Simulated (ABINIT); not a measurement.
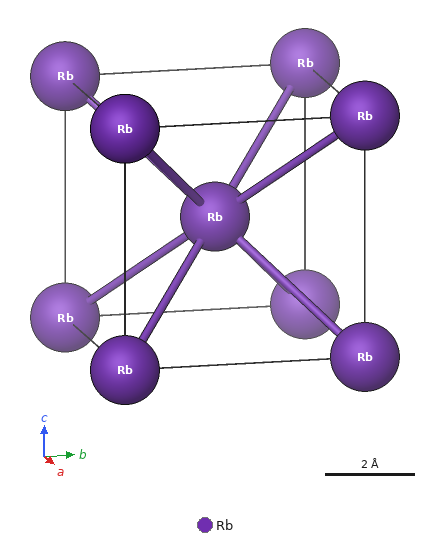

The structure as given in the input (ball-and-stick view of the cell 2 times as large as that of the calculation, set on its symmetry axes, seen slightly off an axis). An atom can appear more than once, as a periodic image. Near neighbours in the periodic cell (some may lie outside the picture): Rb has 8 Rb at 4.85 Å.

## Optical-spectrum calculation of Rb (part 1 of 2)

The run: optical-spectrum calculation of Rb (1 atom in the cell). Method and program: Kohn-Sham DFT of a periodic cell, PBEsol, PseudoDojo NC SR PBEsol v0.4.1 standard, no spin polarisation (ABINIT 10.8.3).

The structure derives from an entry of the Crystallography Open Database.

Output
```
.Version 10.8.3 of ABINIT
 DATASET    1 : space group Im -3 m (#229); Bravais cI (body-center cubic)
================================================================================
 Values of the parameters that define the memory need for DATASET  1.
     intxc =       0    ionmov =       0      iscf =       7    lmnmax =       6
     lnmax =       6     mgfft =      36  mpssoang =       3    mqgrid =    3001
     natom =       1  nloc_mem =       1    nspden =       1   nspinor =       1
    nsppol =       1      nsym =      48    n1xccc =    2501    ntypat =       1
    occopt =       3   xclevel =       2
       mpw =        2382          nfft =       46656          nkpt =          70
================================================================================
================================================================================

 DATASET    2 : space group Im -3 m (#229); Bravais cI (body-center cubic)
================================================================================
 Values of the parameters that define the memory need for DATASET  2.
     intxc =       0    ionmov =       0      iscf =      -3    lmnmax =       6
     lnmax =       6     mgfft =      36  mpssoang =       3    mqgrid =    3001
     natom =       1  nloc_mem =       1    nspden =       1   nspinor =       1
    nsppol =       1      nsym =      48    n1xccc =    2501    ntypat =       1
    occopt =       3   xclevel =       2
       mpw =        2382          nfft =       46656          nkpt =          70
================================================================================
================================================================================

 DATASET    3 : space group Im -3 m (#229); Bravais cI (body-center cubic)
================================================================================
 Values of the parameters that define the memory need for DATASET  3.
     intxc =       0    ionmov =       0      iscf =       7    lmnmax =       6
     lnmax =       6     mgfft =      36  mpssoang =       3    mqgrid =    3001
     natom =       1  nloc_mem =       1    nspden =       1   nspinor =       1
    nsppol =       1      nsym =      48    n1xccc =    2501    ntypat =       1
    occopt =       3   xclevel =       2
       mpw =        2382          nfft =       46656          nkpt =          70
================================================================================
================================================================================

--------------------------------------------------------------------------------
------------- Echo of variables that govern the present computation ------------
--------------------------------------------------------------------------------
 -outvars: echo values of preprocessed input variables --------
            acell      1.8897261259E+00  1.8897261259E+00  1.8897261259E+00 Bohr
              amu      8.54678000E+01
             ecut      1.90000000E+01 Hartree
           getden1          0
           getden2          1
           getden3          0
           getwfk1          0
           getwfk2          0
           getwfk3          2
             iscf1          7
             iscf2         -3
             iscf3          7
              ixc     -116133
           jdtset        1    2    3
                       outvar_i_n : Printing only first  50 k-points.
         kptrlatt       10    0   10      0   10   10    -10  -10    0
          kptrlen      1.05919149E+02
            natom           1
            nband1          9
            nband2         16
            nband3         12
           nbdbuf1          0
           nbdbuf2          4
           nbdbuf3          0
           ndtset           3
            ngfft          36      36      36
             nkpt          70
            nstep1         80
            nstep2        120
            nstep3         80
             nsym          48
           ntypat           1
                       prtocc : prtvol=0, do not print more k-points.
                       prtocc : prtvol=0, do not print more k-points.
                       prtocc : prtvol=0, do not print more k-points.
           occopt           3
        optdriver1          0
        optdriver2          0
        optdriver3          8
           prtden1          1
           prtden2          0
           prtden3          1
        prtebands           0
           prteig           0
           prtevk1          0
           prtevk2          0
           prtevk3          1
            prtwf1          0
            prtwf2          1
            prtwf3          1
            rprim     -2.8025000000E+00  2.8025000000E+00  2.8025000000E+00
                       2.8025000000E+00 -2.8025000000E+00  2.8025000000E+00
                       2.8025000000E+00  2.8025000000E+00 -2.8025000000E+00
           shiftk      5.00000000E-01  5.00000000E-01 -5.00000000E-01
          spgroup         229
           tolvrs1     1.00000000E-12
           tolvrs2     0.00000000E+00
           tolvrs3     0.00000000E+00
           tolwfr1     0.00000000E+00
           tolwfr2     1.00000000E-12
           tolwfr3     0.00000000E+00
           tsmear      3.67493000E-03 Hartree
            typat      1
         wfk_task1          0
         wfk_task2          0
         wfk_task3          7
                       outvars : Printing only first  50 k-points.
            znucl       37.00000

================================================================================

 chkinp: Checking input parameters for consistency, jdtset=   1.

 chkinp: Checking input parameters for consistency, jdtset=   2.

 chkinp: Checking input parameters for consistency, jdtset=   3.

================================================================================
== DATASET  1 ==================================================================

--- !DatasetInfo
iteration_state: {dtset: 1, }
dimensions: {natom: 1, nkpt: 70, mband: 9, nsppol: 1, nspinor: 1, nspden: 1, mpw: 2382, }
cutoff_energies: {ecut:  19.0, pawecutdg:  -1.0, }
electrons: {nelect:   9.00000000E+00, charge:   0.00000000E+00, occopt:   3.00000000E+00, tsmear:   3.67493000E-03, }
meta: {optdriver: 0, ionmov: 0, optcell: 0, iscf: 7, paral_kgb: 0, }
...

 Real(R)+Recip(G) space primitive vectors, cartesian coordinates (Bohr,Bohr^-1):
 R(1)= -5.2959575  5.2959575  5.2959575  G(1)=  0.0000000  0.0944116  0.0944116
 R(2)=  5.2959575 -5.2959575  5.2959575  G(2)=  0.0944116  0.0000000  0.0944116
 R(3)=  5.2959575  5.2959575 -5.2959575  G(3)=  0.0944116  0.0944116  0.0000000
 Unit cell volume ucvol=  5.9414638E+02 bohr^3
 Angles (23,13,12)=  1.09471221E+02  1.09471221E+02  1.09471221E+02 degrees

 getcut: wavevector=  0.0000  0.0000  0.0000  ngfft=  36  36  36
         ecut(hartree)=     19.000   => boxcut(ratio)=   2.00012

--- Pseudopotential description ------------------------------------------------
- pspini: atom type   1  psp file is ./Rb.upf
  37.00000   9.00000  180301                  znucl, zion, pspdat
12 -116133 2 -1 2280                          pspcod,pspxc,lmax,lloc,mmax
     nproj     2     2     2

   3.10356095E+02                                ecore*ucvol(ha*bohr**3)
--------------------------------------------------------------------------------

================================================================================

--- !BeginCycle
iteration_state: {dtset: 1, }
solver: {iscf: 7, nstep: 80, nline: 4, wfoptalg: 0, }
tolerances: {tolvrs: 1.00E-12, }
...

     iter   Etot(hartree)      deltaE(h)  residm     vres2
 ETOT  1  -27.040556015162    -2.704E+01 1.719E-02 6.643E-01
 ETOT  2  -27.044313453226    -3.757E-03 2.230E-03 3.633E-02
 ETOT  3  -27.044319494540    -6.041E-06 8.317E-04 5.480E-04
 ETOT  4  -27.044319570288    -7.575E-08 4.247E-04 2.898E-05
 ETOT  5  -27.044319574733    -4.445E-09 3.406E-04 5.595E-06
 ETOT  6  -27.044319575009    -2.756E-10 6.908E-04 3.451E-07
 ETOT  7  -27.044319575037    -2.820E-11 1.982E-04 6.609E-10
 ETOT  8  -27.044319575037     5.116E-13 1.125E-04 2.111E-11
 ETOT  9  -27.044319575037    -4.370E-13 9.925E-05 5.090E-13

 At SCF step    9       vres2   =  5.09E-13 < tolvrs=  1.00E-12 =>converged.

 Cartesian components of stress tensor (hartree/bohr^3)
  sigma(1 1)=  1.00499127E-05  sigma(3 2)=  0.00000000E+00
  sigma(2 2)=  1.00499127E-05  sigma(3 1)=  0.00000000E+00
  sigma(3 3)=  1.00499127E-05  sigma(2 1)=  0.00000000E+00

--- !ResultsGS
iteration_state: {dtset: 1, }
comment   : Summary of ground state results
lattice_vectors:
- [ -5.2959575,   5.2959575,   5.2959575, ]
- [  5.2959575,  -5.2959575,   5.2959575, ]
- [  5.2959575,   5.2959575,  -5.2959575, ]
lattice_lengths: [   9.17287,    9.17287,    9.17287, ]
lattice_angles: [109.471, 109.471, 109.471, ] # degrees, (23, 13, 12)
lattice_volume:   5.9414638E+02
convergence: {deltae: -4.370E-13, res2:  5.090E-13, residm:  9.925E-05, diffor: null, }
etotal    :  -2.70443196E+01
entropy   :   0.00000000E+00
fermie    :   1.71278071E-02
cartesian_stress_tensor: # hartree/bohr^3
- [  1.00499127E-05,   0.00000000E+00,   0.00000000E+00, ]
- [  0.00000000E+00,   1.00499127E-05,   0.00000000E+00, ]
- [  0.00000000E+00,   0.00000000E+00,   1.00499127E-05, ]
pressure_GPa:  -2.9568E-01
xred      :
- [  0.0000E+00,   0.0000E+00,   0.0000E+00, Rb]
cartesian_forces: # hartree/bohr
- [ -0.00000000E+00,  -0.00000000E+00,  -0.00000000E+00, ]
force_length_stats: {min:   0.00000000E+00, max:   0.00000000E+00, mean:   0.00000000E+00, }
...

 Integrated electronic density in atomic spheres:
 ------------------------------------------------
 Atom  Sphere_radius  Integrated_density
    1        2.00000          6.05038677
================================================================================

 ----iterations are completed or convergence reached----
```
